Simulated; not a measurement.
# Mode Grüneisen parameters of SrCl₂

SrCl₂, cubic, space group Fm3̄m (No. 225), with a = 7.039 Å. Phonons computed with PBE in Quantum ESPRESSO and phonopy from the forces in 2 × 2 × 2 supercells with displaced atoms (a plane-wave cutoff of 544 eV and 4 × 4 × 4 k-points for the unit cell).

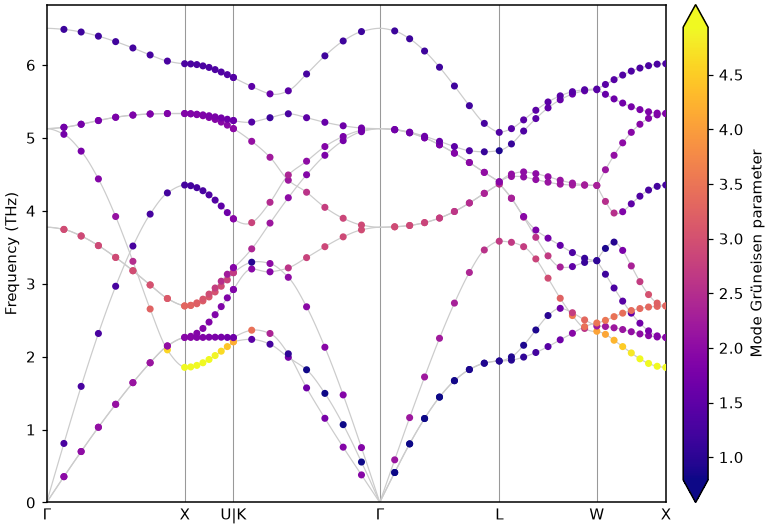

The Grüneisen parameter of a mode, −d ln ω / d ln V, tells how its frequency responds to a change of volume; here it comes from phonons at 98.5 and 101.5 % of the volume. Apart from Γ itself it runs on this path from 0.52 (between Γ and K, about 12 % of the way from Γ, 0.55 THz) to 5.54 (at X, 1.85 THz). All the modes shown soften when the crystal expands.

Measured cost of this study's runs, whether or not they are used above (PBE, SrCl2, cutoff 40 Ry), on shared hosts:

| program | run | atoms | k-mesh | supercell | hardware | runs | wall time |
| --- | --- | --- | --- | --- | --- | --- | --- |
| Quantum ESPRESSO's pw.x | SCF | 3 | 4×4×4 | – | 8 MPI ranks of Arm Neoverse V2 | 1 | 2.6 s |
| Quantum ESPRESSO's pw.x | cell relaxation | 3 | 6×6×6 | – | 8 MPI ranks of Arm Neoverse V2 | 1 | 17 s |
| Quantum ESPRESSO's pw.x | SCF | 3 | 8×8×8 | – | 8 MPI ranks of Arm Neoverse V2 | 6 | 6.2 to 7.8 s each |
| Quantum ESPRESSO's ph.x | phonons by linear response | 3 | 8×8×8 | – | 8 MPI ranks of Arm Neoverse V2 | 6 | 2.4 to 2.9 min each |
| Quantum ESPRESSO's pw.x | SCF | 24 in the unit cell | 2×2×2 | 2×2×2 | 4 MPI ranks of Arm Neoverse V2 | 7 | 4.5 to 5.2 min each |

Each time is that of one step. Some steps read the files of earlier runs, which need not all be listed here.

[This study's Quantum ESPRESSO runs used version 7.5.]
